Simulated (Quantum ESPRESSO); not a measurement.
## KTaO3 (Pm-3m): modes at Γ and the response to a field

Which modes does KTaO3 (Pm-3m) have at the zone centre?

Main program and level: Quantum ESPRESSO 7.5; DFT LDA, scalar-relativistic, plane waves, PseudoDojo norm-conserving pseudopotentials.

### Step 1. Starting point

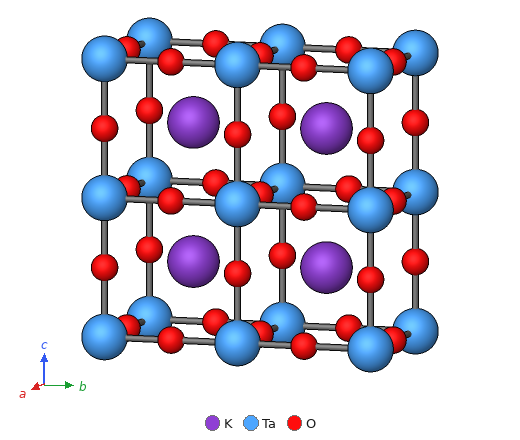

The starting structure, seen slightly off an axis (potassium purple, tantalum blue, oxygen red). 1×2×2 cells are drawn. Some periodic images of atoms are drawn too.

### Step 2. A probe with smearing

Before anything dear is run, a loose run with smearing shows whether this is a metal and how far the cell is from rest.

probe.in reads:

```
&CONTROL
  calculation = 'scf'
  prefix      = 'x'
  outdir      = './tmp'
  pseudo_dir  = './pseudo'
  tprnfor     = .true.
  tstress     = .true.
  verbosity   = 'high'
/
&SYSTEM
  ibrav       = 1
  celldm(1)   = 7.5367947
  nat         = 5
  ntyp        = 3
  ecutwfc     = 84.0
  occupations = 'smearing'
  smearing    = 'gaussian'
  degauss     = 0.01
/
&ELECTRONS
  conv_thr         = 1.0d-07
  mixing_beta      = 0.7
  electron_maxstep = 100
/
ATOMIC_SPECIES
 K      39.0983  K.upf
 Ta    180.9479  Ta.upf
 O      15.9990  O.upf
ATOMIC_POSITIONS crystal
 K      0.500000000   0.500000000   0.500000000
 Ta     0.000000000   0.000000000   0.000000000
 O      0.500000000   0.000000000   0.000000000
 O      0.000000000   0.500000000   0.000000000
 O      0.000000000   0.000000000   0.500000000
K_POINTS automatic
 4 4 4 0 0 0
```

Command:

```console
$ OMP_NUM_THREADS=1 mpirun -n 4 pw.x -nk 4 -in probe.in > probe.out
```

The log of the run:

```text
[banners, grids, parts of the stress and lines that vanish by symmetry left out]
Program PWSCF v.7.5
     bravais-lattice index     =            1
     lattice parameter (alat)  =       7.5368  a.u.
[...]
kinetic-energy cutoff     =      84.0000  Ry
     charge density cutoff     =     336.0000  Ry
     scf convergence threshold =      1.0E-07
[...]
Exchange-correlation= SLA  PW   NOGX NOGC
                           (   1   4   0   0   0   0   0)
[...]
48 Sym. Ops., with inversion, found
[...]
(     0          1          0      )
                  (     0          0          1      )
[...]
(  0.0000000  1.0000000  0.0000000 )
                  (  0.0000000  0.0000000  1.0000000 )
[...]
(     0         -1          0      )
                  (     0          0          1      )
[...]
( -1.0000000  0.0000000  0.0000000 )
                  (  0.0000000  1.0000000  0.0000000 )
[...]
number of k points=    10  Gaussian smearing, width (Ry)=  0.0100
[...]
End of self-consistent calculation
[...]
the Fermi energy is     9.2972 ev
!    total energy              =    -289.77281902 Ry
[...]
convergence has been achieved in   8 iterations
[...]
atom    1 type  1   force =     0.00000000    0.00000000    0.00000000
     atom    2 type  2   force =     0.00000000    0.00000000    0.00000000
     atom    3 type  3   force =     0.00000000    0.00000000    0.00000000
     atom    4 type  3   force =     0.00000000    0.00000000    0.00000000
     atom    5 type  3   force =     0.00000000    0.00000000    0.00000000
[...]
Total force =     0.000000     Total SCF correction =     0.000000
[...]
total   stress  (Ry/bohr**3)                   (kbar)     P=      -76.04
[...]
XML data file, charge density, pseudopotentials, collected wavefunctions

   JOB DONE.
```

Run time: 15 s. Hardware: 4 MPI ranks of Intel Xeon at 2.50GHz (Skylake/Cascade Lake), shared host; 58 s of CPU time.

Numbers from this step:

* volume per atom: 12.69 Å³
* pressure: -7.604 GPa
* gap on the k-mesh: 2.071 eV

A gap of 2.1 eV opens on this mesh, so the crystal is taken as an insulator; the start stands at -7.6 GPa.

### Step 3. Relaxation

The relaxation runs at a cutoff a fifth above that of the response, since stress converges more slowly with the basis than frequencies do. Forces and stress are brought to rest with tight thresholds.

relax.in reads:

```
&CONTROL
  calculation   = 'vc-relax'
  prefix        = 'x'
  outdir        = './tmp'
  pseudo_dir    = './pseudo'
  tprnfor       = .true.
  tstress       = .true.
  forc_conv_thr = 2.0d-05
  etot_conv_thr = 1.0d-07
  nstep         = 40
/
&SYSTEM
  ibrav       = 1
  celldm(1)   = 7.5367947
  nat         = 5
  ntyp        = 3
  ecutwfc     = 101
  occupations = 'fixed'
  nbnd        = 22
/
&ELECTRONS
  conv_thr         = 1.0d-11
  mixing_beta      = 0.7
  electron_maxstep = 100
/
&IONS
/
&CELL
  press_conv_thr = 0.2
/
ATOMIC_SPECIES
 K      39.0983  K.upf
 Ta    180.9479  Ta.upf
 O      15.9990  O.upf
ATOMIC_POSITIONS crystal
 K      0.500000000   0.500000000   0.500000000
 Ta     0.000000000   0.000000000   0.000000000
 O      0.500000000   0.000000000   0.000000000
 O      0.000000000   0.500000000   0.000000000
 O      0.000000000   0.000000000   0.500000000
K_POINTS automatic
 6 6 6 0 0 0
```

Command:

```console
$ OMP_NUM_THREADS=1 mpirun -n 4 pw.x -nk 4 -in relax.in > relax.out
```

The log of the run:

```text
[banners, grids, parts of the stress and lines that vanish by symmetry left out]
[banner, memory and clock lines left out]
Program PWSCF v.7.5

[...]
kinetic-energy cutoff     =     101.0000  Ry
     charge density cutoff     =     404.0000  Ry
     scf convergence threshold =      1.0E-11
[...]
energy convergence thresh.=      1.0E-07
     force convergence thresh. =      2.0E-05
     press convergence thresh. =      2.0E-01
     Exchange-correlation= SLA  PW   NOGX NOGC
                           (   1   4   0   0   0   0   0)
[...]
48 Sym. Ops., with inversion, found
[...]
number of k points=    20
[...]
End of self-consistent calculation
[...]
highest occupied, lowest unoccupied level (ev):     8.3724   10.4596
!    total energy              =    -289.77468388 Ry
[...]
convergence has been achieved in  16 iterations
[...]
atom    1 type  1   force =     0.00000000    0.00000000    0.00000000
     atom    2 type  2   force =     0.00000000    0.00000000    0.00000000
     atom    3 type  3   force =     0.00000000    0.00000000    0.00000000
     atom    4 type  3   force =     0.00000000    0.00000000    0.00000000
     atom    5 type  3   force =     0.00000000    0.00000000    0.00000000
     Total force =     0.000000     Total SCF correction =     0.000000
[...]
total   stress  (Ry/bohr**3)                   (kbar)     P=      -76.34
[...]
number of bfgs steps    =   0
[...]
CELL_PARAMETERS (alat=  7.53679470)
[...]
ATOMIC_POSITIONS (crystal)
K                0.5000000000        0.5000000000        0.5000000000
Ta               0.0000000000        0.0000000000        0.0000000000
O                0.5000000000        0.0000000000        0.0000000000
O                0.0000000000        0.5000000000        0.0000000000
[...]
New effective cutoffs (rho, wfc):  414.48  103.64
[...]
End of self-consistent calculation
[...]
highest occupied, lowest unoccupied level (ev):     8.9195   11.0883
!    total energy              =    -289.77892343 Ry
[...]
convergence has been achieved in  11 iterations
[...]
atom    1 type  1   force =     0.00000000    0.00000000    0.00000000
     atom    2 type  2   force =     0.00000000    0.00000000    0.00000000
     atom    3 type  3   force =     0.00000000    0.00000000    0.00000000
     atom    4 type  3   force =     0.00000000    0.00000000    0.00000000
     atom    5 type  3   force =     0.00000000    0.00000000    0.00000000
     Total force =     0.000000     Total SCF correction =     0.000000
[...]
total   stress  (Ry/bohr**3)                   (kbar)     P=        3.39
[...]
number of bfgs steps    =   1
[...]
CELL_PARAMETERS (alat=  7.53679470)
[...]
ATOMIC_POSITIONS (crystal)
[...]
New effective cutoffs (rho, wfc):  414.03  103.53
[...]
End of self-consistent calculation
[...]
highest occupied, lowest unoccupied level (ev):     8.8963   11.0617
!    total energy              =    -289.77893065 Ry
[...]
convergence has been achieved in  10 iterations
[...]
atom    1 type  1   force =     0.00000000    0.00000000    0.00000000
     atom    2 type  2   force =     0.00000000    0.00000000    0.00000000
     atom    3 type  3   force =     0.00000000    0.00000000    0.00000000
     atom    4 type  3   force =     0.00000000    0.00000000    0.00000000
[...]
Total force =     0.000000     Total SCF correction =     0.000000
[...]
total   stress  (Ry/bohr**3)                   (kbar)     P=       -0.23
[...]
number of bfgs steps    =   2
[...]
CELL_PARAMETERS (alat=  7.53679470)
[...]
ATOMIC_POSITIONS (crystal)
[...]
New effective cutoffs (rho, wfc):  414.06  103.53
[...]
End of self-consistent calculation
[...]
highest occupied, lowest unoccupied level (ev):     8.8978   11.0634
!    total energy              =    -289.77893068 Ry
[...]
convergence has been achieved in   6 iterations
[...]
atom    3 type  3   force =     0.00000000    0.00000000    0.00000000
     atom    4 type  3   force =     0.00000000    0.00000000    0.00000000
     atom    5 type  3   force =     0.00000000    0.00000000    0.00000000
     Total force =     0.000000     Total SCF correction =     0.000000
[...]
total   stress  (Ry/bohr**3)                   (kbar)     P=       -0.00
[...]
bfgs converged in   4 scf cycles and   3 bfgs steps
[...]
End of BFGS Geometry Optimization
     Final enthalpy           =    -289.7789306779 Ry
     File ./tmp/x.bfgs deleted, as requested
[...]
CELL_PARAMETERS (alat=  7.53679470)
[...]
ATOMIC_POSITIONS (crystal)
[...]
O                0.0000000000        0.5000000000        0.0000000000
O                0.0000000000        0.0000000000        0.5000000000
[...]
Final scf calculation at the relaxed structure.
[...]
kinetic-energy cutoff     =     101.0000  Ry
     charge density cutoff     =     404.0000  Ry
     scf convergence threshold =      1.0E-13
[...]
press convergence thresh. =      2.0E-01
     Exchange-correlation= SLA  PW   NOGX NOGC
                           (   1   4   0   0   0   0   0)
[...]
48 Sym. Ops., with inversion, found
[...]
number of k points=    20
[...]
End of self-consistent calculation
[...]
highest occupied, lowest unoccupied level (ev):     8.8978   11.0634
!    total energy              =    -289.77892190 Ry
[...]
convergence has been achieved in  18 iterations
[...]
atom    1 type  1   force =     0.00000000    0.00000000    0.00000000
     atom    2 type  2   force =     0.00000000    0.00000000    0.00000000
     atom    3 type  3   force =     0.00000000    0.00000000    0.00000000
     atom    4 type  3   force =     0.00000000    0.00000000    0.00000000
     atom    5 type  3   force =     0.00000000    0.00000000    0.00000000
     Total force =     0.000000     Total SCF correction =     0.000000
[...]
total   stress  (Ry/bohr**3)                   (kbar)     P=       -0.01
[...]
XML data file, charge density, pseudopotentials, collected wavefunctions
```

Elapsed: 3.1 min, on 4 MPI ranks.

Relaxation path:

| step | energy less that of the first step (eV) | largest force (eV/Å) | pressure (GPa) | volume (Å³) |
| --- | --- | --- | --- | --- |
| 1 | 0.0000 | 0.0000 | -7.63 | 63.44 |
| 2 | -0.0577 | 0.0000 | 0.34 | 61.00 |
| 3 | -0.0578 | 0.0000 | -0.02 | 61.10 |
| 4 | -0.0578 | 0.0000 | 0.00 | 61.10 |
| 5 | -0.0577 | 0.0000 | 0.00 | 61.10 |

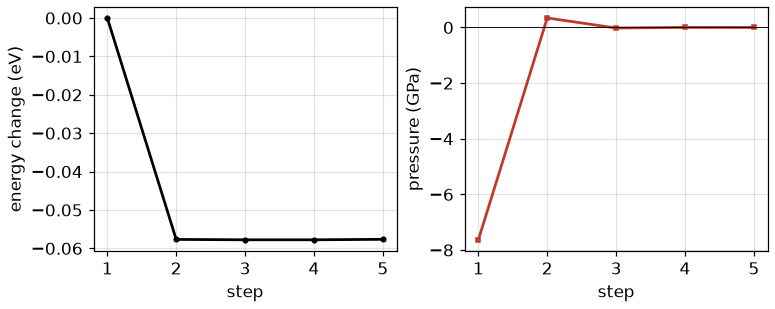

Energy and pressure along the relaxation.

| conventional cell, symmetrised | before | after | change |
| --- | --- | --- | --- |
| a (Å) | 3.988 | 3.939 | -1.2 % |
| b (Å) | 3.988 | 3.939 | -1.2 % |
| c (Å) | 3.988 | 3.939 | -1.2 % |
| volume (Å³/atom) | 12.69 | 12.22 | -3.7 % |

The relaxed structure:

```xyz
5
Lattice="3.9386 0.0000 0.0000 0.0000 3.9386 0.0000 0.0000 0.0000 3.9386" Properties=species:S:1:pos:R:3 pbc="T T T"
K     1.9693    1.9693    1.9693
Ta    0.0000    0.0000    0.0000
O     1.9693    0.0000    0.0000
O     0.0000    1.9693    0.0000
O     0.0000    0.0000    1.9693
```

The last row of the table of steps is pw.x's closing run on a basis chosen anew for the final cell, so its energy can jump.

Numbers from this step:

```
volume per atom   : 12.22 Å³
pressure          : -0.001 GPa
gap on the k-mesh : 2.166 eV
```

The volume changes by -3.7 % from the cell with which this run began.

### Step 4. Self-consistent run for the response

The response is built on this ground state, so it is converged far tighter than an energy would need. With a gap, occupations are fixed, which also allows the response to an electric field.

scf.in reads:

```
&CONTROL
  calculation = 'scf'
  prefix      = 'x'
  outdir      = './tmp'
  pseudo_dir  = './pseudo'
  tprnfor     = .true.
  tstress     = .true.
/
&SYSTEM
  ibrav       = 1
  celldm(1)   = 7.44281436
  nat         = 5
  ntyp        = 3
  ecutwfc     = 84.0
  occupations = 'fixed'
  nbnd        = 22
/
&ELECTRONS
  conv_thr         = 1.0d-12
  mixing_beta      = 0.7
  electron_maxstep = 100
/
ATOMIC_SPECIES
 K      39.0983  K.upf
 Ta    180.9479  Ta.upf
 O      15.9990  O.upf
ATOMIC_POSITIONS crystal
 K      0.500000000   0.500000000   0.500000000
 Ta     0.000000000   0.000000000   0.000000000
 O      0.500000000   0.000000000   0.000000000
 O      0.000000000   0.500000000   0.000000000
 O      0.000000000   0.000000000   0.500000000
K_POINTS automatic
 6 6 6 0 0 0
```

Command:

```console
$ OMP_NUM_THREADS=1 mpirun -n 4 pw.x -nk 4 -in scf.in > scf.out
```

The log of the run:

```text
[banners, grids, parts of the stress and lines that vanish by symmetry left out]
[banner, memory and clock lines left out]
Program PWSCF v.7.5

[...]
kinetic-energy cutoff     =      84.0000  Ry
     charge density cutoff     =     336.0000  Ry
     scf convergence threshold =      1.0E-12
[...]
Exchange-correlation= SLA  PW   NOGX NOGC
                           (   1   4   0   0   0   0   0)
[...]
48 Sym. Ops., with inversion, found
[...]
number of k points=    20
[...]
End of self-consistent calculation
[...]
highest occupied, lowest unoccupied level (ev):     8.8977   11.0634
!    total energy              =    -289.77882468 Ry
[...]
convergence has been achieved in  19 iterations
[...]
atom    1 type  1   force =     0.00000000    0.00000000    0.00000000
     atom    2 type  2   force =     0.00000000    0.00000000    0.00000000
     atom    3 type  3   force =     0.00000000    0.00000000    0.00000000
     atom    4 type  3   force =     0.00000000    0.00000000    0.00000000
     atom    5 type  3   force =     0.00000000    0.00000000    0.00000000
     Total force =     0.000000     Total SCF correction =     0.000000
[...]
total   stress  (Ry/bohr**3)                   (kbar)     P=       -0.29
[...]
XML data file, charge density, pseudopotentials, collected wavefunctions
```

Elapsed: 46 s, on 4 MPI ranks; 3 min of CPU time.

This step gave:

```
pressure : -0.02900 GPa
```

The cell stands at -0.029 GPa, close enough for phonons.

[end of part 1 of 3]

[Host names and launcher messages were left out of these logs when they were recorded.]

[Logs are printed without paths, hosts, clocks, repeated set-up lines and the standing remarks that a program may print on its own settings, such as how far it seeks lower states.]

[Hosts, paths, dates, database ids (printed as entryN), source tags and the programs' standing remarks are cut or masked in the printed files.]
